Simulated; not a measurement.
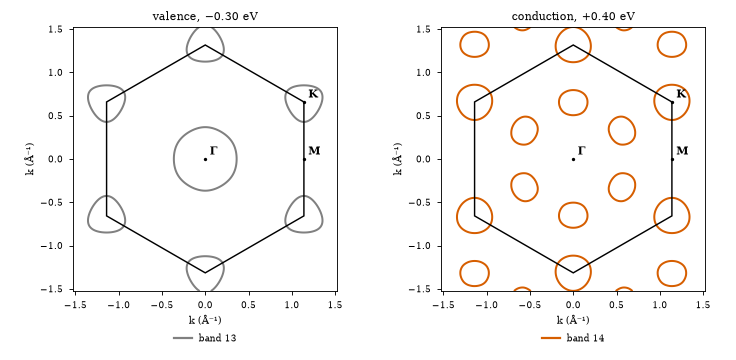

One free-standing WS$_{2}$ layer cut from the bulk crystal (space group of the slab cell P-6m2): constant-energy contours at both band edges (energies from each edge).

The calculation used DFT PBE, scalar-relativistic, plane waves, PAW; levels and slopes on a dense k mesh at the converged density. No spin polarisation. Mesh 72×72×1, interpolated with the band slopes. Unrelaxed database geometry. The cell comes from a database of computed structures, not from a measurement.

Masses come from a second pass at points close to the extrema; at the energies drawn a band may no longer be parabolic.

Question: What kind of gap has this crystal, and what size does the calculation give?

Answer: The gap is indirect, 1.79 eV at this level of theory (semilocal functionals give gaps that are too small, and can reorder valleys that lie close). It is nearly direct: the smallest vertical gap, at K, is only 1.79 eV, so the kind of gap isn't settled at this level. Another valley lies within 0.05 eV of an edge, so the kind of gap can change with the cell or the functional.

Question: Give the valleys and their effective masses.

Answer: Valence band (extrema up to 0.30 eV from the edge): one maximum at Γ, mass 2.61 mₑ in all directions; two equivalent maxima at K, 0.01 eV below the edge, mass 0.40 mₑ in all directions. Band 13 forms the valence edge.
Conduction band (extrema up to 0.40 eV from the edge): two equivalent minima at K, mass 0.29 mₑ in all directions; six equivalent minima on the K–Γ line, 0.28 eV above the edge, principal masses 0.59 and 0.80 mₑ. Band 14 forms the conduction edge.

Spin-orbit coupling, left out here, can change the gap, its kind, the place of the band edges and the masses, since the compound holds W.

Time for the whole run: 3.7 min on 1 thread of Arm Neoverse N1 (shared host), peak memory 0.85 GiB.
